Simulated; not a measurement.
## Single-point calculation, with input and output: Ta16S

- system: Ta16S (slab, 17 atoms in the cell)
- method: DFT, PBE, dispersion d3bj, plane waves, PAW, no spin polarisation

The structure derives from an entry of the Crystallography Open Database. Figures and captions count atoms from 1; the log counts them from 0 in places.

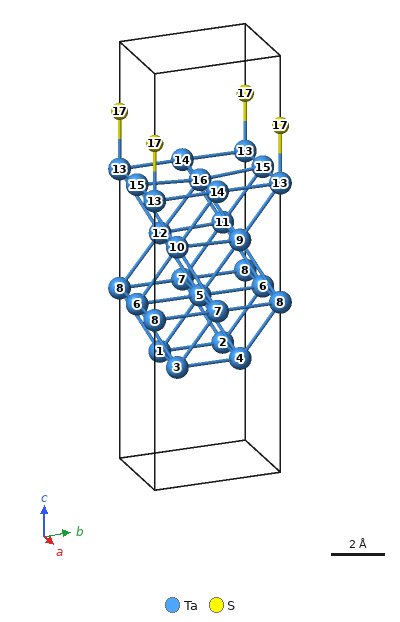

The structure (ball-and-stick view of the cell of the calculation, with the vacuum cut short, seen slightly off an axis; atoms are numbered from 1 in the order of the input). Near neighbours in the crystal (not all of them lie inside the picture): Ta has 6 Ta at 2.74 to 2.85 Å; Ta has 8 Ta at 2.74 to 2.87 Å; Ta has 1 S at 2.24 Å and 6 Ta at 2.84 to 2.87 Å; S has 1 Ta at 2.24 Å.

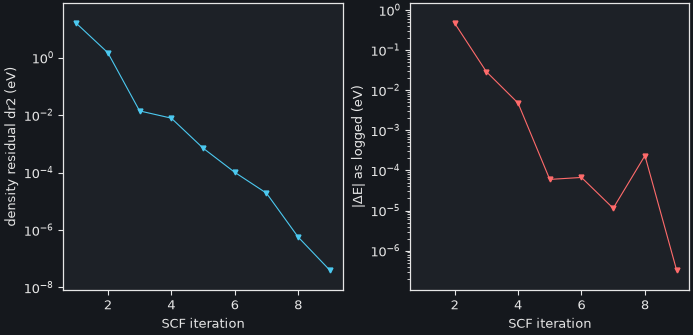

Convergence of the self-consistent field: density residual dr2 and size of the energy change against the SCF iteration. The residual falls at every step.

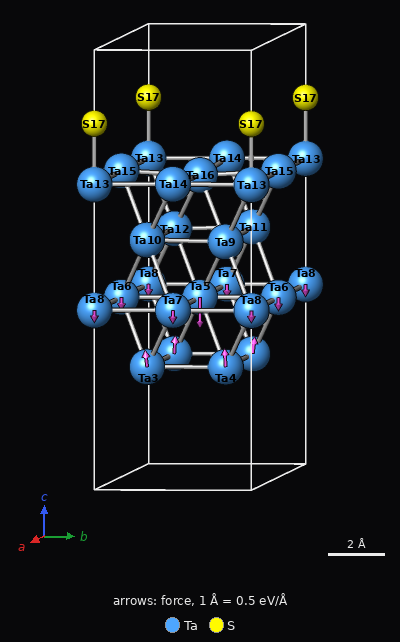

Forces on the atoms as pink arrows (ball-and-stick view of the cell of the calculation, with the vacuum cut short, seen slightly off an axis; atoms are numbered from 1 in the order of the input); the smallest are left out. The largest act on Ta5 (0.59 eV/Å); Ta1, Ta4 (0.36 eV/Å); Ta2, Ta3 (0.33 eV/Å); Ta6, Ta7 (0.26 eV/Å), among others. The geometry is not a stationary point of this energy.

The input and output of the run follow.

### Input file
```yaml
crystal:
  lattice:
    - [5.6896945746, 0.0, 0.0]
    - [-1.8965648582, 5.3642954888, 0.0]
    - [0.0, 0.0, 25.96842425]
  atoms:
    - { symbol: Ta, position: [0.25, 0.25, 0.327320592] }
    - { symbol: Ta, position: [0.25, 0.75, 0.327320592] }
    - { symbol: Ta, position: [0.75, 0.25, 0.327320592] }
    - { symbol: Ta, position: [0.75, 0.75, 0.327320592] }
    - { symbol: Ta, position: [0.5, 0.5, 0.416767994] }
    - { symbol: Ta, position: [0.5, 0.0, 0.416767994] }
    - { symbol: Ta, position: [0.0, 0.5, 0.416767994] }
    - { symbol: Ta, position: [0.0, 0.0, 0.416767994] }
    - { symbol: Ta, position: [0.7480842644, 0.7480842644, 0.5047692935] }
    - { symbol: Ta, position: [0.7507760875, 0.2492239125, 0.5073274428] }
    - { symbol: Ta, position: [0.2492239125, 0.7507760875, 0.5073274428] }
    - { symbol: Ta, position: [0.2519157356, 0.2519157356, 0.5047692935] }
    - { symbol: Ta, position: [0.0, 0.0, 0.5952268633] }
    - { symbol: Ta, position: [0.0, 0.5, 0.5958150492] }
    - { symbol: Ta, position: [0.5, 0.0, 0.5958150492] }
    - { symbol: Ta, position: [0.5, 0.5, 0.5897619332] }
    - { symbol: S, position: [0.0, 0.0, 0.6816353522] }
basis:
  ecutwfc: 420
kpoints:
  mp_grid: { grid: [6, 6, 1] }
hamiltonian:
  xc: pbe
  dispersion: d3bj
scf:
  occupations: { method: gaussian, width: 0.1 }
  mixing: { algorithm: msr1, beta: 0.7, ndim: 16 }
output:
  forces: true
  eigenvalues: true
efield:
  axis: 3
  dipole_correction: true
  ramp_width: 0.04
```

Command:
```bash
dft run input.yaml --threads 2 --pin off --max-ram 5120MiB --backend cpu --events-out ev --progress --plain --runs-dir out
```

### Log
```
Engine: dft, aarch64-unknown-linux-gnu
Pseudopotentials: kind: paw
Pseudopotential: Ta, paw, valence charge 13, recommended cutoff 420 eV (normal), Ta.paw
Pseudopotential: S, paw, valence charge 6, recommended cutoff 420 eV (normal), S.paw
Functional definition: PBE
  parameter kappa = 0.804
  parameter beta = 0.06672455060314922
  exchange = pbe_x(kappa = kappa, mu = beta*pi^2/3)
  correlation = pbe_c(beta = beta)
Crystal: 17 atoms, lattice volume = 792.588 Å³
Basis set: ecut = 420 eV, 15539 PW (Γ), exchange–correlation on 80×80×360 points (8 copies of the dense FFT grid, shifted against one another)
Bands: 129, of which v1, the nominal top of the filled ones, is band 107 counted from 1 (106 counted from 0)
Symmetry: 4 space group operations
Space group: Cmm2 (ITA 35), of the structure as read, at distance tolerance 9.3e-5 Å
k-points: 13 of 36
Non-local potential: Ta, projectors of the file, l = 0: 3, l = 1: 2, l = 2: 2, l = 3: 1
Non-local potential: S, projectors of the file, l = 0: 2, l = 1: 2, l = 2: 2
PAW form: soft (Blöchl's): semilocal exchange-correlation on the pseudo side does not see the compensation charge
PAW one-centre angular grid: Ta, 590 points (default); XC on 64 Gauss nodes
PAW one-centre angular grid: S, 110 points (default); XC on 64 Gauss nodes
Initial density: superposition of atomic densities (neutral atoms: chi_scale 0, normalization atom), corrected by the library's trained network
Initial wavefunctions: pseudopotential atomic-orbital guess
Functional: x = pbe(κ = 0.804, μ = 0.2195149727645171), c = pbe(β = 0.06672455060314922)
SCF iter   1: F=—  HF=-159819.052635 eV  |F-HF|=—  |Δ(HF+E_count)|=         —  Δρ=9.37e-3  dr2=1.59e1  ethr=1.77e-3  p=-0.132 e·Å  D=-3.01e-2 V/Å  ΔV_dip=0.78 eV  dr2_dipole=2.57e0  V_vac-E_F(+/−)=5.73/4.95 eV  ⟨swp⟩=10.1  Hψ=8712  notcnv=0
efield: sawtooth ramp at fractional position 0.9845 (placed from the atoms, in the widest stretch of the axis that holds none; the zero of the levels goes with the place), width 0.0400; the density the first Hamiltonian is built on has a dipole p = -0.132 e·Å; the dipole correction subtracts the counter field D = -3.01e-2 V/Å, which shifts the + side's vacuum level by +0.78 eV against the − side's; the planar-averaged density in the ramp window peaks in size at 1.6e-5 e/Å³
preconditioner: auto → LDOS  [metal: Δε(μ)=0.012 eV  Ē_g=4.038 eV  σ=0.100 eV  W_gap=0.07  n_scr=126 (ndim 16)  ℏωp=12.2 eV  f_vac=0.542  D(μ)=21.98/eV (n_scr^D=126)  β=0.7 kept]
SCF iter   2: F=—  HF=-159818.580617 eV  |F-HF|=—  |Δ(HF+E_count)|=   4.72e-1  Δρ=3.31e-3  dr2=1.48e0  ethr=1.77e-3  p=-0.072 e·Å  D=-1.65e-2 V/Å  ΔV_dip=0.43 eV  dr2_dipole=2.96e-1  V_vac-E_F(+/−)=5.27/4.84 eV  ⟨swp⟩=2.2  Hψ=1998  notcnv=0  defer=69
SCF iter   3: F=—  HF=-159818.551545 eV  |F-HF|=—  |Δ(HF+E_count)|=   2.91e-2  Δρ=7.92e-4  dr2=1.40e-2  ethr=6.91e-4  p=-0.056 e·Å  D=-1.29e-2 V/Å  ΔV_dip=0.33 eV  dr2_dipole=4.02e-5  V_vac-E_F(+/−)=5.16/4.82 eV  ⟨swp⟩=2.2  Hψ=1591  notcnv=0  defer=124
SCF iter   4: F=—  HF=-159818.556332 eV  |F-HF|=—  |Δ(HF+E_count)|=   4.79e-3  Δρ=3.35e-4  dr2=7.83e-3  ethr=6.52e-6  p=-0.051 e·Å  D=-1.17e-2 V/Å  ΔV_dip=0.31 eV  dr2_dipole=1.42e-3  V_vac-E_F(+/−)=5.12/4.82 eV  ⟨swp⟩=3.0  Hψ=2514  notcnv=0  defer=124
SCF iter   5: F=—  HF=-159818.556273 eV  |F-HF|=—  |Δ(HF+E_count)|=   5.98e-5  Δρ=1.28e-4  dr2=7.11e-4  ethr=3.66e-6  p=-0.054 e·Å  D=-1.23e-2 V/Å  ΔV_dip=0.32 eV  dr2_dipole=3.53e-5  V_vac-E_F(+/−)=5.14/4.82 eV  ⟨swp⟩=1.8  Hψ=1602  notcnv=0  defer=124
SCF iter   6: F=—  HF=-159818.556340 eV  |F-HF|=—  |Δ(HF+E_count)|=   6.69e-5  Δρ=4.57e-5  dr2=1.02e-4  ethr=3.32e-7  p=-0.054 e·Å  D=-1.23e-2 V/Å  ΔV_dip=0.32 eV  dr2_dipole=2.21e-5  V_vac-E_F(+/−)=5.14/4.82 eV  ⟨swp⟩=2.0  Hψ=2060  notcnv=0  defer=124
SCF iter   7: F=—  HF=-159818.556328 eV  |F-HF|=—  |Δ(HF+E_count)|=   1.14e-5  Δρ=1.97e-5  dr2=1.92e-5  ethr=4.76e-8  p=-0.054 e·Å  D=-1.23e-2 V/Å  ΔV_dip=0.32 eV  dr2_dipole=3.67e-6  V_vac-E_F(+/−)=5.14/4.82 eV  ⟨swp⟩=2.1  Hψ=1927  notcnv=0  defer=124
SCF iter   8: F=—  HF=-159818.556562 eV  |F-HF|=—  |Δ(HF+E_count)|=   2.34e-4  Δρ=5.49e-6  dr2=5.68e-7  ethr=8.98e-9  p=-0.054 e·Å  D=-1.22e-2 V/Å  ΔV_dip=0.32 eV  dr2_dipole=3.85e-8  V_vac-E_F(+/−)=5.14/4.82 eV  ⟨swp⟩=1.8  Hψ=1891  notcnv=0  defer=137
SCF iter   9: F=-159818.556562 eV  HF=-159818.556562 eV  |F-HF|=3.22e-8  |Δ(HF+E_count)|=   3.24e-7  Δρ=1.58e-6  dr2=3.97e-8  ethr=4.67e-11  p=-0.053 e·Å  D=-1.22e-2 V/Å  ΔV_dip=0.32 eV  dr2_dipole=6.22e-10  V_vac-E_F(+/−)=5.14/4.82 eV  ⟨swp⟩=20.8  Hψ=9385  notcnv=0
SCF 1 converged in 9 iterations: F = -159818.556562 eV  dr2 = 3.97e-8
  greatest PAW one-centre occupation: 1.000 electrons in one spin orbital (limit 2), on the Ta atom at site 12 (counted from 0), in its partial waves of l = 0
SCF converged after 9 iterations
Free energy (F): -159818.556562 eV
Harris-Foulkes:  -159818.556562 eV  (|F-HF|=3.22e-8)
Internal energy: -159818.429054 eV  (E = F + TS)
E sigma→0 (E₀):  -159818.492808 eV
Entropy (-TS):   -0.127508 eV (-7.500 meV/atom)
Fermi energy:    4.059572 eV
Dipole field:    D = -0.012225 V/Å  (p = -0.053546 e·Å, saw-weighted, corrected)
Work function:   Φ+ = 5.1386 eV   Φ− = 4.8212 eV
Levels:          The Fermi level and band energies are counted from a zero that moves with the ramp; work functions are not
--- Per-component energies (eV) ---
  E_band       = -4725.991667
  E_kinetic    = 5949.553107
  E_local      = -245320.845052  (includes V_loc(G=0)·N_el)
  E_nonlocal   = 270.495437
  E_hartree    = 119763.534172
  E_xc         = -3582.044534
  E_vxc        = -3338.136581  (∫ρ·V_xc dr)
  E_paw        = -134946.239820  (= ΣΔE_a)
  E_vpaw       = -1811.592991  (= ΣTr[D̂ρ^β])
  E_aug_tail   = 0.002365  (compensation charges beyond the density's cutoff)
  E_efield     = 0.000327  (sawtooth field / dipole correction)
  E_vefield    = -2.528002  (∫n·V_field dr)
  E_ewald      = 98055.213711
  E_disp       = -8.098768  (pairwise vdW)
  E_smearing   = -0.127508  (= −TS)
  E_closure    = 0.000000  (closes the sum)
  Σ components = -159818.556562   (vs F -159818.556562, Δ=0.00e0)
--- Forces (eV/Å), atoms counted from 1 ---
  atom   1  Ta     0.02189913     0.03097005     0.35598071
  atom   2  Ta    -0.03990704     0.02821854     0.32600548
  atom   3  Ta     0.03990704    -0.02821854     0.32600548
  atom   4  Ta    -0.02189913    -0.03097005     0.35598071
  atom   5  Ta     0.00000000     0.00000000    -0.58661280
  atom   6  Ta     0.00000000     0.00000000    -0.26252112
  atom   7  Ta     0.00000000    -0.00000000    -0.26252112
  atom   8  Ta     0.00000000     0.00000000    -0.24486308
  atom   9  Ta     0.00354461     0.00501284     0.00134269
  atom  10  Ta    -0.00522249     0.00369286     0.00394580
  atom  11  Ta     0.00522249    -0.00369286     0.00394580
  atom  12  Ta    -0.00354461    -0.00501284     0.00134269
  atom  13  Ta     0.00000000    -0.00000000    -0.00692812
  atom  14  Ta     0.00000000     0.00000000    -0.01987744
  atom  15  Ta     0.00000000     0.00000000    -0.01987744
  atom  16  Ta    -0.00000000     0.00000000     0.00230301
  atom  17  S      0.00000000     0.00000000     0.02647072
  max |Σ_I F_I| component: 1.22e-4 eV/Å
--- Band table (eV; the first three rows and the last of 13) ---
  k-point 0: bands = ["-63.5285", "-63.5093", "-63.4064", "-63.3446", "-63.3407", "-63.2984", "-63.2300", "-63.2223", "-63.0031", "-62.9445", "-62.9291", "-62.9100", "-62.9061", "-62.8638", "-62.8366", "-62.8020", "-30.4577", "-30.4146", "-30.4079", "-30.3864", "-30.3797", "-30.3768", "-30.3566", "-30.2922", "-30.2035", "-30.1821", "-30.1821", "-30.1756", "-30.0771", "-30.0533", "-30.0057", "-29.9899", "-29.9379", "-29.8933", "-29.8727", "-29.8054", "-29.7942", "-29.7481", "-29.6493", "-29.6484", "-29.5841", "-29.5698", "-29.5542", "-29.5188", "-29.5157", "-29.4881", "-29.4817", "-29.4189", "-29.3532", "-29.3391", "-29.3376", "-29.3342", "-29.3269", "-29.2835", "-29.2030", "-29.1836", "-29.0760", "-29.0600", "-29.0192", "-29.0177", "-29.0015", "-28.9897", "-28.9817", "-28.9421", "-8.0686", "-3.4769", "-2.3271", "-1.0407", "-0.4869", "-0.1413", "-0.1362", "-0.1221", "-0.1024", "-0.0525", "0.3339", "0.3845", "0.5476", "0.6613", "0.6811", "0.6818", "0.7494", "0.8583", "1.1035", "1.3118", "1.4313", "1.8050", "2.5040", "2.5079", "2.5170", "2.5294", "2.5420", "2.5883", "2.6410", "2.8327", "2.8429", "2.9384", "3.1395", "3.4472", "3.6390", "3.6864", "3.8866", "3.9557", "4.1456", "4.1563", "4.3085", "4.3132", "4.4477", "4.5741", "4.6891", "5.1123", "5.2619", "5.3569", "5.3957", "5.5122", "5.8945", "6.0210", "6.0317", "6.4128", "6.5388", "6.6419", "6.8648", "7.0617", "7.0877", "7.2701", "7.2972", "7.3163", "7.5019", "7.5399", "7.5678"]
  k-point 1: bands = ["-63.5266", "-63.5100", "-63.4021", "-63.3475", "-63.3392", "-63.3013", "-63.2306", "-63.2229", "-62.9987", "-62.9463", "-62.9268", "-62.9113", "-62.9056", "-62.8659", "-62.8356", "-62.8050", "-30.4297", "-30.3855", "-30.3707", "-30.3618", "-30.3539", "-30.3409", "-30.3260", "-30.2801", "-30.1946", "-30.1772", "-30.1588", "-30.1292", "-30.0633", "-30.0441", "-30.0146", "-29.9803", "-29.9539", "-29.8715", "-29.8584", "-29.8300", "-29.7856", "-29.7370", "-29.6961", "-29.6314", "-29.6101", "-29.5860", "-29.5599", "-29.5493", "-29.5187", "-29.5026", "-29.4934", "-29.3934", "-29.3848", "-29.3719", "-29.3594", "-29.3543", "-29.3148", "-29.2746", "-29.2474", "-29.1696", "-29.0887", "-29.0750", "-29.0509", "-29.0437", "-29.0322", "-29.0058", "-28.9969", "-28.9673", "-8.0650", "-3.2508", "-2.1154", "-0.8195", "-0.2553", "-0.2049", "-0.1596", "0.0492", "0.0593", "0.1096", "0.4033", "0.4996", "0.5135", "0.7652", "0.8219", "0.8787", "0.9232", "1.0517", "1.2040", "1.3901", "1.4948", "1.8432", "2.5255", "2.5501", "2.5802", "2.6052", "2.6091", "2.7061", "2.7882", "2.7975", "2.9191", "2.9684", "3.1288", "3.3154", "3.5568", "3.6633", "3.7329", "3.7798", "3.9739", "3.9941", "4.0559", "4.1227", "4.3723", "4.4579", "4.7306", "4.8472", "4.8835", "4.9701", "5.0935", "5.2635", "5.3663", "5.6566", "5.8579", "6.3763", "6.4962", "6.5707", "6.6338", "6.7516", "6.8773", "7.0680", "7.1463", "7.2464", "7.3239", "7.3812", "7.4608"]
  k-point 2: bands = ["-63.5220", "-63.5123", "-63.3905", "-63.3588", "-63.3315", "-63.3094", "-63.2318", "-63.2242", "-62.9868", "-62.9541", "-62.9209", "-62.9123", "-62.9063", "-62.8702", "-62.8319", "-62.8129", "-30.3832", "-30.3304", "-30.3225", "-30.3069", "-30.2913", "-30.2817", "-30.2271", "-30.1811", "-30.1691", "-30.1380", "-30.1059", "-30.0727", "-30.0673", "-30.0360", "-30.0101", "-29.9737", "-29.9126", "-29.8909", "-29.8201", "-29.8174", "-29.7802", "-29.7715", "-29.7293", "-29.6857", "-29.6626", "-29.6411", "-29.5959", "-29.5706", "-29.5494", "-29.4875", "-29.4710", "-29.4590", "-29.4260", "-29.4111", "-29.3841", "-29.3650", "-29.3332", "-29.3220", "-29.2402", "-29.1823", "-29.1780", "-29.1557", "-29.1390", "-29.0851", "-29.0559", "-29.0330", "-28.9965", "-28.9848", "-8.0578", "-2.6190", "-1.5518", "-0.7872", "-0.3505", "-0.2625", "0.3276", "0.3830", "0.4927", "0.4977", "0.5732", "0.7987", "0.9458", "1.0002", "1.0438", "1.1062", "1.3096", "1.4236", "1.5405", "1.5949", "1.7754", "1.9546", "2.5500", "2.6153", "2.6279", "2.6856", "2.7230", "2.7524", "2.7774", "2.9211", "3.0051", "3.0272", "3.1940", "3.2512", "3.3816", "3.4566", "3.5516", "3.6329", "3.6518", "3.6683", "3.7983", "3.8687", "3.9715", "4.0107", "4.0541", "4.1106", "4.1807", "4.3928", "4.6792", "5.0209", "5.2265", "5.2393", "5.4674", "5.5359", "5.9418", "6.2297", "6.4016", "6.6656", "6.7976", "6.8491", "6.9749", "6.9952", "7.1069", "7.1708", "7.2360"]
  k-point 12: bands = ["-63.5188", "-63.5093", "-63.3546", "-63.3505", "-63.3447", "-63.3407", "-63.2377", "-63.2246", "-62.9629", "-62.9446", "-62.9372", "-62.9062", "-62.9012", "-62.8804", "-62.8364", "-62.8272", "-30.2908", "-30.2517", "-30.1957", "-30.1297", "-30.0904", "-30.0881", "-30.0774", "-30.0607", "-30.0429", "-30.0341", "-30.0071", "-30.0023", "-29.9922", "-29.9882", "-29.8958", "-29.8726", "-29.8670", "-29.8521", "-29.8474", "-29.7887", "-29.7815", "-29.7758", "-29.7698", "-29.7358", "-29.6676", "-29.6635", "-29.6508", "-29.6498", "-29.5742", "-29.5510", "-29.5407", "-29.5266", "-29.4779", "-29.4714", "-29.4532", "-29.4424", "-29.4296", "-29.4152", "-29.4030", "-29.4028", "-29.2683", "-29.2578", "-29.2528", "-29.1775", "-29.1727", "-29.1705", "-29.1471", "-29.0692", "-8.0462", "-1.2260", "-1.2005", "-0.2294", "-0.2182", "0.3784", "0.4464", "0.6663", "0.7187", "0.8938", "0.9360", "1.0268", "1.1236", "1.1307", "1.3280", "1.4644", "1.9232", "2.0341", "2.2644", "2.3220", "2.3368", "2.5744", "2.6170", "2.6336", "2.6741", "2.7439", "2.8025", "2.8686", "2.9047", "2.9211", "3.2029", "3.2452", "3.2521", "3.2769", "3.3606", "3.4606", "3.6528", "3.6561", "3.8324", "3.9756", "4.0521", "4.1771", "4.2143", "4.2401", "4.3231", "4.3838", "4.4685", "4.5377", "4.6064", "4.7819", "4.8729", "4.9620", "5.1517", "5.2166", "5.2754", "5.2775", "5.5576", "5.7772", "5.9439", "6.0036", "6.0183", "6.1033", "6.2041", "6.2080", "6.3035"]
```

### Key numbers

```json
{"quantity": "outcome", "value": "converged"}
{"quantity": "electrons treated", "value": "214"}
{"quantity": "free energy", "value": "−159818.5566 eV"}
{"quantity": "Fermi energy", "value": "4.060 eV"}
{"quantity": "gap on the k-point mesh", "value": "none (metallic)"}
{"quantity": "largest force (length of the vector)", "value": "0.587 eV/Å"}
{"quantity": "hardware", "value": "2 threads of Arm Neoverse N1, 24 GiB of memory available, shared host"}
{"quantity": "wall time", "value": "2 min (CPU time 4 min)"}
{"quantity": "peak memory", "value": "1.8 GiB"}
```

Settings chosen away from the usual ones: scf.mixing.algorithm set to msr1; scf.mixing.beta set to 0.7; scf.mixing.ndim set to 16. Spin–orbit coupling is left out, which matters for Ta.
